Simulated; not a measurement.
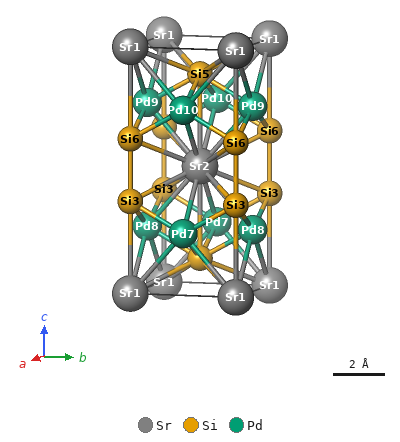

**Figure 1.** The structure as given in the input (ball-and-stick view of the cell of the calculation, seen slightly off an axis; atoms are numbered from 1 in the order of the input). An atom can appear more than once, as a periodic image.

# SrPd2Si2: geometry relaxation (part 1 of 2)

System: SrPd2Si2 (I4/mmm, 10 atoms in the cell).
Method: DFT r2SCAN, scalar-relativistic, plane waves, PAW, no spin polarisation.

The structure derives from an entry of the Crystallography Open Database. It belongs to a series of runs on one base structure; here: biaxial strain in the a-b plane, c and atoms relaxed: +2.0 %. Figures and captions count atoms from 1; the log counts them from 0 in places.

### The input
```yaml
crystal:
  lattice:
    - [4.3948060756, 0.0, 0.0]
    - [0.0, 4.3948060756, 0.0]
    - [0.0, 0.0, 9.8512463463]
  atoms:
    - { symbol: Sr, position: [0.0, 0.0, 0.0] }
    - { symbol: Sr, position: [0.5, 0.5, 0.5] }
    - { symbol: Si, position: [0.0, 0.0, 0.3730849439] }
    - { symbol: Si, position: [0.5, 0.5, 0.1269150561] }
    - { symbol: Si, position: [0.5, 0.5, 0.8730849439] }
    - { symbol: Si, position: [0.0, 0.0, 0.6269150561] }
    - { symbol: Pd, position: [0.0, 0.5, 0.25] }
    - { symbol: Pd, position: [0.5, 0.0, 0.25] }
    - { symbol: Pd, position: [0.5, 0.0, 0.75] }
    - { symbol: Pd, position: [0.0, 0.5, 0.75] }
basis:
  ecutwfc: 500
kpoints:
  mp_grid: { grid: [8, 8, 4] }
hamiltonian:
  xc: r2scan
scf:
  occupations: { method: gaussian, width: 0.1 }
output:
  forces: true
  stress: true
  eigenvalues: true
  write_density: true
  write_potential: true
  elf: true
  volumetric_format: npy
relax:
  adjacent_minimum: "off"
  f_tol: 0.008
  max_steps: 40
  cell: { stress_tol: 0.015, fix: [a, b, gamma] }
```

Launch command:
```bash
dft run input.yaml --threads 1 --pin off --max-ram 2560MiB --backend cpu --events-out ev --progress --plain --runs-dir out
```

### Log
```
Engine: dft, x86_64-unknown-linux-gnu
Pseudopotentials: kind: paw
Pseudopotential: Sr, paw, valence charge 10, recommended cutoff 500 eV (meta_gga), Sr.paw
Pseudopotential: Si, paw, valence charge 4, recommended cutoff 500 eV (meta_gga), Si.paw
Pseudopotential: Pd, paw, valence charge 18, recommended cutoff 500 eV (meta_gga), Pd.paw
Functional definition: r2SCAN
  parameter k0 = 0.174
  parameter k1 = 0.065
  parameter a1 = 4.9479
  exchange = r2scan_x(k0 = k0, k1 = k1, a1 = a1)
  correlation = r2scan_c
Crystal: 10 atoms, lattice volume = 190.270 Å³
Basis set: ecut = 500 eV, 4799 PW (Γ), exchange–correlation on 144×144×288 points (64 copies of the dense FFT grid, shifted against one another)
Bands: 65, of which v1, the nominal top of the filled ones, is band 54 counted from 1 (53 counted from 0)
Symmetry: 32 space group operations
Space group: I4/mmm (ITA 139), of the structure as read, at distance tolerance 5.8e-5 Å
k-points: 45 of 256
Non-local potential: Sr, projectors of the file, l = 0: 3, l = 1: 2, l = 2: 2
Non-local potential: Si, projectors of the file, l = 0: 2, l = 1: 2, l = 2: 2
Non-local potential: Pd, projectors of the file, l = 0: 2, l = 1: 2, l = 2: 2, l = 3: 1
PAW form: soft (Blöchl's): semilocal exchange-correlation on the pseudo side does not see the compensation charge
PAW frozen core: Sr, regenerated for the run's functional (the file was generated under x = pbe(κ = 0.804, μ = 0.2195149727645171), c = pbe(β = 0.06672455060314922))
PAW frozen core: Si, regenerated for the run's functional (the file was generated under x = pbe(κ = 0.804, μ = 0.2195149727645171), c = pbe(β = 0.06672455060314922))
PAW frozen core: Pd, regenerated for the run's functional (the file was generated under x = pbe(κ = 0.804, μ = 0.2195149727645171), c = pbe(β = 0.06672455060314922))
PAW one-centre angular grid: Sr, 302 points (default); XC on 160 Gauss nodes
PAW one-centre angular grid: Si, 302 points (default); XC on 160 Gauss nodes
PAW one-centre angular grid: Pd, 590 points (default); XC on 160 Gauss nodes
Initial density: superposition of atomic densities (neutral atoms: chi_scale 0, normalization atom), corrected by the library's trained network
Initial wavefunctions: pseudopotential atomic-orbital guess
Functional: x = r2scan, c = r2scan; τ floored in thin density (d = 2e-4 eV/Å³)
SCF iter   1: F=—  HF=-37616.943390 eV  |F-HF|=—  |Δ(HF+E_count)|=         —  Δρ=1.13e-2  dr2=3.42e-1  dr2_τ=7.33e-2  ethr=1.77e-3  ⟨swp⟩=9.5  Hψ=13546  notcnv=0  defer=21
preconditioner: auto → Kerker (q_TF=auto, 2.483 Å⁻¹)  [metal: Δε(μ)=0.013 eV  Ē_g=9.454 eV  σ=0.100 eV  W_gap=0.07  n_scr=54 (ndim 8)  ℏωp=22.8 eV  f_vac=0.000  D(μ)=6.21/eV (n_scr^D=54)]
SCF iter   2: F=—  HF=-37617.096508 eV  |F-HF|=—  |Δ(HF+E_count)|=   1.53e-1  Δρ=5.61e-3  dr2=3.41e-2  dr2_τ=7.34e-3  ethr=3.17e-4  ⟨swp⟩=2.1  Hψ=4584  notcnv=0  defer=212
SCF iter   3: F=—  HF=-37617.093225 eV  |F-HF|=—  |Δ(HF+E_count)|=   3.28e-3  Δρ=2.68e-3  dr2=1.61e-2  dr2_τ=3.39e-4  ethr=3.16e-5  ⟨swp⟩=2.3  Hψ=5191  notcnv=0  defer=212
SCF iter   4: F=—  HF=-37617.090476 eV  |F-HF|=—  |Δ(HF+E_count)|=   2.75e-3  Δρ=5.53e-4  dr2=1.15e-3  dr2_τ=2.96e-5  ethr=1.49e-5  ⟨swp⟩=2.4  Hψ=4217  notcnv=0  defer=212
SCF iter   5: F=—  HF=-37617.090296 eV  |F-HF|=—  |Δ(HF+E_count)|=   1.80e-4  Δρ=1.80e-4  dr2=1.04e-4  dr2_τ=2.50e-6  ethr=1.07e-6  ⟨swp⟩=2.0  Hψ=4241  notcnv=0  defer=212
SCF iter   6: F=—  HF=-37617.090300 eV  |F-HF|=—  |Δ(HF+E_count)|=   3.82e-6  Δρ=6.30e-5  dr2=7.63e-6  dr2_τ=3.33e-7  ethr=9.65e-8  ⟨swp⟩=2.0  Hψ=4440  notcnv=0  defer=212
SCF iter   7: F=—  HF=-37617.090475 eV  |F-HF|=—  |Δ(HF+E_count)|=   1.74e-4  Δρ=1.17e-5  dr2=2.60e-7  dr2_τ=1.27e-8  ethr=7.07e-9  ⟨swp⟩=2.0  Hψ=3905  notcnv=0  defer=212
SCF iter   8: F=-37617.090475 eV  HF=-37617.090475 eV  |F-HF|=9.97e-10  |Δ(HF+E_count)|=   1.87e-7  Δρ=2.58e-6  dr2=1.77e-8  dr2_τ=2.44e-10  ethr=9.26e-11  ⟨swp⟩=17.4  Hψ=24436  notcnv=0
SCF 1 converged in 8 iterations: F = -37617.090475 eV  dr2 = 1.77e-8
  greatest PAW one-centre occupation: 1.003 electrons in one spin orbital (limit 2), on the Pd atom at site 9 (counted from 0), in its partial waves of l = 0
relax step   1: F+E_penalty+E_count = -37617.09047470 eV  Δ(F+E_penalty+E_count) = +0.000e0 eV  max|allowed force component| = 1.563e-1 eV/Å  Δτ_max = 0.0000 Å  P = -2.942 GPa  Ω = 190.270 Å³  fix = [a, b, gamma]  reactions: a -3.704, b -3.704 GPa  (8 SCF iters, dr2 threshold 1.00e-7 eV, accepted)
Crystal: 10 atoms, lattice volume = 188.327 Å³
Basis set: ecut = 500 eV, 4727 PW (Γ), exchange–correlation on 144×144×288 points (64 copies of the dense FFT grid, shifted against one another)
Initial density: handed on by an earlier stage of this run
Initial wavefunctions: those handed on with the density
iter 1 solved again at ethr=1.68e-5 eV; its pass at ethr=3.10e-3 eV (dr2=1.82e-2 eV) is discarded
SCF iter   1: F=—  HF=-37617.078656 eV  |F-HF|=—  |Δ(HF+E_count)|=         —  Δρ=2.37e-3  dr2=1.70e-2  dr2_τ=1.62e-2  ethr=1.68e-5  ⟨swp⟩=2.0  Hψ=14903  notcnv=0
preconditioner: auto → Kerker (q_TF=auto, 2.487 Å⁻¹)  [metal: Δε(μ)=0.021 eV  Ē_g=9.456 eV  σ=0.100 eV  W_gap=0.12  n_scr=54 (ndim 8)  ℏωp=23.0 eV  f_vac=0.000  D(μ)=5.97/eV (n_scr^D=38)]
SCF iter   2: F=—  HF=-37617.103087 eV  |F-HF|=—  |Δ(HF+E_count)|=   2.44e-2  Δρ=1.11e-3  dr2=1.41e-3  dr2_τ=5.06e-4  ethr=1.58e-5  ⟨swp⟩=2.0  Hψ=4828  notcnv=0
SCF iter   3: F=—  HF=-37617.103039 eV  |F-HF|=—  |Δ(HF+E_count)|=   4.78e-5  Δρ=5.36e-4  dr2=5.35e-4  dr2_τ=2.09e-5  ethr=1.30e-6  ⟨swp⟩=2.4  Hψ=4288  notcnv=0
SCF iter   4: F=—  HF=-37617.103150 eV  |F-HF|=—  |Δ(HF+E_count)|=   1.11e-4  Δρ=1.09e-4  dr2=4.58e-5  dr2_τ=1.15e-6  ethr=4.96e-7  ⟨swp⟩=2.0  Hψ=4500  notcnv=0
SCF iter   5: F=—  HF=-37617.103145 eV  |F-HF|=—  |Δ(HF+E_count)|=   4.96e-6  Δρ=3.24e-5  dr2=3.41e-6  dr2_τ=1.35e-7  ethr=4.24e-8  ⟨swp⟩=2.0  Hψ=4464  notcnv=0
SCF iter   6: F=-37617.103145 eV  HF=-37617.103145 eV  |F-HF|=1.50e-8  |Δ(HF+E_count)|=   2.48e-7  Δρ=6.51e-6  dr2=6.81e-8  dr2_τ=5.34e-9  ethr=9.26e-10  ⟨swp⟩=14.3  Hψ=25201  notcnv=0
SCF 2 converged in 6 iterations: F = -37617.103145 eV  dr2 = 6.81e-8
relax step   2: F+E_penalty+E_count = -37617.10314537 eV  Δ(F+E_penalty+E_count) = -1.267e-2 eV  max|allowed force component| = 1.593e-2 eV/Å  Δτ_max = 0.0111 Å  P = -1.751 GPa  Ω = 188.327 Å³  energy of the carried Pulay correction = +1.120e-3 eV  fix = [a, b, gamma]  reactions: a -2.708, b -2.708 GPa  (6 SCF iters, dr2 threshold 1.00e-6 eV, accepted)
Crystal: 10 atoms, lattice volume = 188.481 Å³
iter 1 solved again at ethr=1.27e-7 eV; its pass at ethr=3.10e-3 eV (dr2=1.37e-4 eV) is discarded
SCF iter   1: F=—  HF=-37617.102876 eV  |F-HF|=—  |Δ(HF+E_count)|=         —  Δρ=1.85e-4  dr2=1.44e-4  dr2_τ=1.01e-4  ethr=1.27e-7  ⟨swp⟩=2.0  Hψ=12593  notcnv=0
preconditioner: auto → Kerker (q_TF=auto, 2.486 Å⁻¹)  [metal: Δε(μ)=0.011 eV  Ē_g=9.461 eV  σ=0.100 eV  W_gap=0.06  n_scr=54 (ndim 8)  ℏωp=23.0 eV  f_vac=0.000  D(μ)=6.02/eV (n_scr^D=54)]
SCF iter   2: F=—  HF=-37617.103024 eV  |F-HF|=—  |Δ(HF+E_count)|=   1.48e-4  Δρ=9.61e-5  dr2=2.04e-5  dr2_τ=3.19e-6  ethr=1.27e-7  ⟨swp⟩=2.0  Hψ=4824  notcnv=0
SCF iter   3: F=—  HF=-37617.103189 eV  |F-HF|=—  |Δ(HF+E_count)|=   1.65e-4  Δρ=4.66e-5  dr2=1.00e-5  dr2_τ=1.79e-7  ethr=1.88e-8  ⟨swp⟩=2.0  Hψ=4128  notcnv=0
SCF iter   4: F=—  HF=-37617.103187 eV  |F-HF|=—  |Δ(HF+E_count)|=   2.30e-6  Δρ=1.12e-5  dr2=3.10e-7  dr2_τ=1.45e-8  ethr=9.29e-9  ⟨swp⟩=2.0  Hψ=4278  notcnv=0
SCF iter   5: F=-37617.103187 eV  HF=-37617.103187 eV  |F-HF|=7.87e-9  |Δ(HF+E_count)|=   1.13e-8  Δρ=3.43e-6  dr2=4.03e-8  dr2_τ=9.35e-10  ethr=6.00e-11  ⟨swp⟩=11.2  Hψ=21618  notcnv=0
SCF 3 converged in 5 iterations: F = -37617.103187 eV  dr2 = 4.03e-8
relax step   3: F+E_penalty+E_count = -37617.10318670 eV  Δ(F+E_penalty+E_count) = -4.133e-5 eV  max|allowed force component| = 1.511e-2 eV/Å  Δτ_max = 0.0005 Å  P = -1.827 GPa  Ω = 188.481 Å³  energy of the carried Pulay correction = +1.032e-3 eV  fix = [a, b, gamma]  reactions: a -2.767, b -2.767 GPa  (5 SCF iters, dr2 threshold 6.48e-8 eV, accepted)
Crystal: 10 atoms, lattice volume = 188.598 Å³
iter 1 solved again at ethr=1.73e-7 eV; its pass at ethr=3.10e-3 eV (dr2=1.87e-4 eV) is discarded
SCF iter   1: F=—  HF=-37617.102948 eV  |F-HF|=—  |Δ(HF+E_count)|=         —  Δρ=1.82e-4  dr2=1.88e-4  dr2_τ=6.12e-5  ethr=1.73e-7  ⟨swp⟩=2.0  Hψ=12209  notcnv=0
preconditioner: auto → Kerker (q_TF=auto, 2.486 Å⁻¹)  [metal: Δε(μ)=0.011 eV  Ē_g=9.461 eV  σ=0.100 eV  W_gap=0.06  n_scr=54 (ndim 8)  ℏωp=22.9 eV  f_vac=0.000  D(μ)=5.96/eV (n_scr^D=38)]
SCF iter   2: F=—  HF=-37617.103035 eV  |F-HF|=—  |Δ(HF+E_count)|=   8.67e-5  Δρ=1.17e-4  dr2=5.46e-5  dr2_τ=2.00e-6  ethr=1.73e-7  ⟨swp⟩=2.0  Hψ=3655  notcnv=0
SCF iter   3: F=—  HF=-37617.103022 eV  |F-HF|=—  |Δ(HF+E_count)|=   1.30e-5  Δρ=6.29e-5  dr2=2.33e-5  dr2_τ=1.11e-6  ethr=5.06e-8  ⟨swp⟩=2.1  Hψ=4211  notcnv=0
SCF iter   4: F=—  HF=-37617.103016 eV  |F-HF|=—  |Δ(HF+E_count)|=   5.21e-6  Δρ=1.60e-5  dr2=6.32e-7  dr2_τ=1.84e-8  ethr=2.16e-8  ⟨swp⟩=2.0  Hψ=4071  notcnv=0
SCF iter   5: F=—  HF=-37617.103189 eV  |F-HF|=—  |Δ(HF+E_count)|=   1.72e-4  Δρ=6.38e-6  dr2=1.47e-7  dr2_τ=3.16e-9  ethr=5.85e-10  ⟨swp⟩=2.1  Hψ=4309  notcnv=0
SCF iter   6: F=-37617.103189 eV  HF=-37617.103189 eV  |F-HF|=1.46e-10  |Δ(HF+E_count)|=   1.62e-8  Δρ=1.32e-6  dr2=5.04e-9  dr2_τ=1.12e-10  ethr=1.32e-11  ⟨swp⟩=7.6  Hψ=20912  notcnv=0
SCF 4 converged in 6 iterations: F = -37617.103189 eV  dr2 = 5.04e-9
relax step   4: F+E_penalty+E_count = -37617.10318872 eV  Δ(F+E_penalty+E_count) = -2.022e-6 eV  max|allowed force component| = 4.781e-3 eV/Å  Δτ_max = 0.0025 Å  P = -1.852 GPa  Ω = 188.598 Å³  energy of the carried Pulay correction = +9.639e-4 eV  fix = [a, b, gamma]  reactions: a -2.779, b -2.779 GPa  (6 SCF iters, dr2 threshold 1.43e-8 eV, accepted)
Initial wavefunctions: pseudopotential atomic-orbital guess (no wavefunctions were taken with the density)
iter 1 solved again at ethr=2.27e-6 eV; its pass at ethr=3.10e-3 eV (dr2=2.46e-3 eV) is discarded
SCF iter   1: F=—  HF=-37617.102118 eV  |F-HF|=—  |Δ(HF+E_count)|=         —  Δρ=3.22e-5  dr2=2.66e-7  dr2_τ=1.91e-6  ethr=2.27e-6  ⟨swp⟩=3.0  Hψ=21413  notcnv=0
eigensolver tolerance schedule: the retry pair's looser diagonalisation over-reported the residual by 9215.64 of it (diagonalisation noise at an unbounded share of the residual, at the tolerance the schedule requests for it); recorded, not acted on — ethr = c·dr2/N_el stays at c = 1.0e-1
preconditioner: auto → Kerker (q_TF=auto, 2.486 Å⁻¹)  [metal: Δε(μ)=0.012 eV  Ē_g=9.460 eV  σ=0.100 eV  W_gap=0.07  n_scr=54 (ndim 8)  ℏωp=22.9 eV  f_vac=0.000  D(μ)=5.97/eV (n_scr^D=38)]
SCF iter   2: F=—  HF=-37617.102279 eV  |F-HF|=—  |Δ(HF+E_count)|=   1.62e-4  Δρ=1.74e-5  dr2=1.25e-7  dr2_τ=8.99e-8  ethr=2.47e-10  ⟨swp⟩=3.6  Hψ=7365  notcnv=0
SCF iter   3: F=—  HF=-37617.102280 eV  |F-HF|=—  |Δ(HF+E_count)|=   1.42e-7  Δρ=5.63e-6  dr2=1.75e-8  dr2_τ=1.08e-8  ethr=1.15e-10  ⟨swp⟩=2.0  Hψ=4063  notcnv=0
SCF iter   4: F=—  HF=-37617.102280 eV  |F-HF|=—  |Δ(HF+E_count)|=   1.73e-8  Δρ=9.41e-7  dr2=2.12e-9  dr2_τ=2.33e-10  ethr=1.62e-11  ⟨swp⟩=2.0  Hψ=4891  notcnv=0
SCF iter   5: F=—  HF=-37617.102280 eV  |F-HF|=—  |Δ(HF+E_count)|=  2.33e-10  Δρ=1.85e-7  dr2=1.14e-10  dr2_τ=1.75e-11  ethr=1.96e-12  ⟨swp⟩=2.2  Hψ=4094  notcnv=0
SCF iter   6: F=—  HF=-37617.102280 eV  |F-HF|=—  |Δ(HF+E_count)|=  4.37e-11  Δρ=7.97e-8  dr2=1.88e-11  dr2_τ=6.67e-13  ethr=1.00e-12  ⟨swp⟩=1.0  Hψ=2925  notcnv=0
SCF iter   7: F=-37617.102280 eV  HF=-37617.102280 eV  |F-HF|=1.46e-11  |Δ(HF+E_count)|=  2.18e-11  Δρ=2.36e-8  dr2=1.32e-12  dr2_τ=1.58e-13  ethr=1.00e-12  ⟨swp⟩=8.2  Hψ=14983  notcnv=0
SCF 5 converged in 7 iterations: F = -37617.102280 eV  dr2 = 1.32e-12
relax step   5: F+E_penalty+E_count = -37617.10227957 eV  Δ(F+E_penalty+E_count) = +9.092e-4 eV  max|allowed force component| = 4.783e-3 eV/Å  Δτ_max = 0.0000 Å  P = -1.854 GPa  Ω = 188.598 Å³  fix = [a, b, gamma]  reactions: a -2.778, b -2.778 GPa  stress off target by 6.45e-3 GPa on what of the cell is left free  SCF on the basis re-selected at this cell (its energy is not comparable with the rows above)  (7 SCF iters)
```

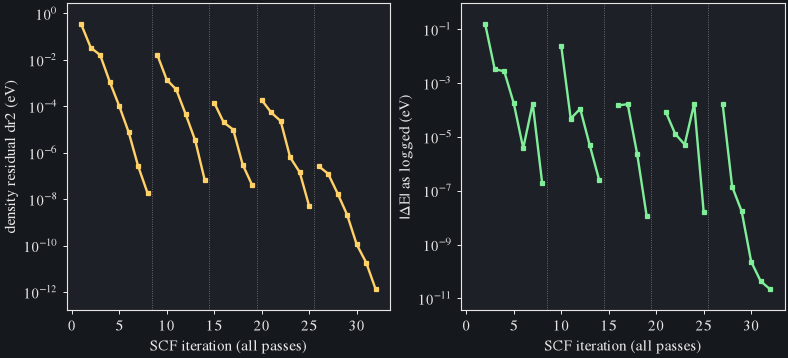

**Figure 2.** Convergence of the self-consistent field: density residual dr2 and size of the energy change against the SCF iteration. The dotted lines part the SCF passes of the relaxation: geometry steps, rejected trials and re-solves on a re-selected basis. The 5 passes take 5 to 8 iterations each, 32 in all.

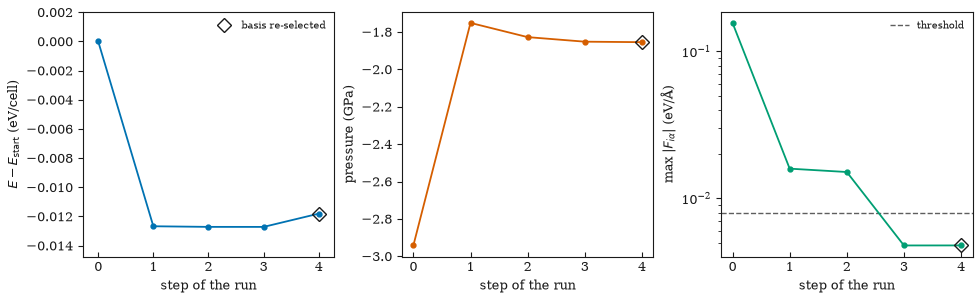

**Figure 3.** Progress of the relaxation, step by step (the first geometry is step 0 here and step 1 in the log).

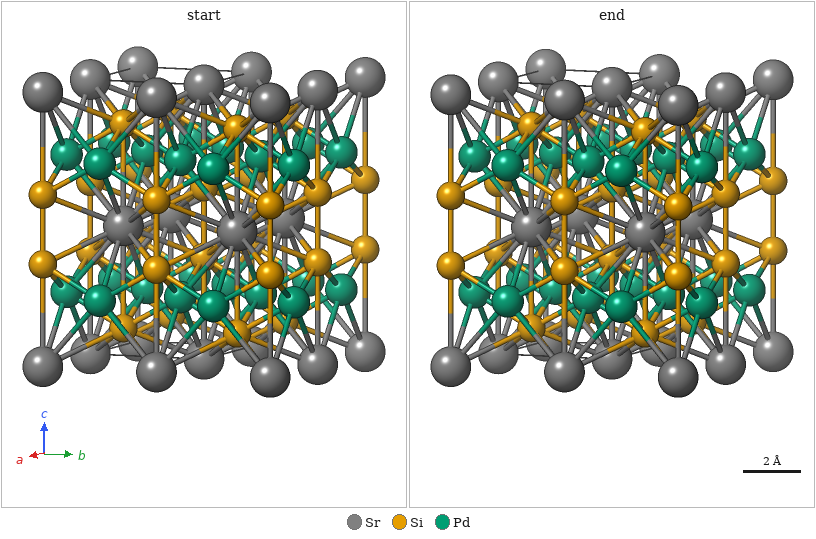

**Figure 4.** Before (left) and after (right) the relaxation, at one scale (ball-and-stick view of the cell of the calculation, repeated 2 × 2 × 1, seen slightly off an axis). The largest moves relative to the cell, 0.014 Å, are those of Si3, Si4, Si5 and Si6. Pd and Sr stay in place. The drawn cell changes as follows: a = b stay at 4.395 Å, c 9.851 → 9.765 Å (−0.9 %); the volume changes by −0.9 %. Among the contacts that change: Sr1–Si3 3.675 → 3.629 Å, Sr1–Pd10 3.301 → 3.284 Å, Si3–Pd7 2.510 → 2.498 Å, Si3–Si6 2.501 → 2.506 Å. The space group stays I4/mmm (No. 139). After 3 geometry steps the energy has fallen by 12.7 meV per cell of the calculation. The largest force component goes from 0.16 to 0.0048 eV/Å. The pressure goes from −2.94 to −1.85 GPa. A last SCF at the same geometry on a re-selected plane-wave basis shifts the energy by +0.9 meV per cell of the calculation. (Atoms are counted from 1 in the order of the input.)

```
basis re-selected at this cell: Δ(F+E_penalty+E_count) = +9.092e-4 eV, ΔP = -0.003 GPa vs the last step (what re-selecting the basis moved, of the pressure what is left beyond the Pulay correction that the steps carried, after the strain that the cell walked since its last selection, with what the two solves' SCF thresholds leave and, on support functions, any second-order correction that the steps lacked; it is no measure of the basis error at this ecutwfc). This SCF's stress stands 6.45e-3 GPa from its target on what of the cell is left free (relax.cell.stress_tol is 1.50e-2 GPa) and its largest allowed force component is 4.78e-3 eV/Å (relax.f_tol is 8.00e-3 eV/Å): within both
SCF converged after 7 iterations
Free energy (F): -37617.102280 eV
Harris-Foulkes:  -37617.102280 eV  (|F-HF|=1.46e-11)
Internal energy: -37617.072443 eV  (E = F + TS)
E sigma→0 (E₀):  -37617.087361 eV
Entropy (-TS):   -0.029837 eV (-2.984 meV/atom)
Fermi energy:    12.308984 eV
```

The r2SCAN cell relaxation behind this (10 atoms in its input) needed 6.1 min of wall time on one thread of Intel Xeon Platinum 8259CL (Skylake/Cascade Lake), with a peak memory of 1.1 GiB. The host was shared, and the program was a development build.
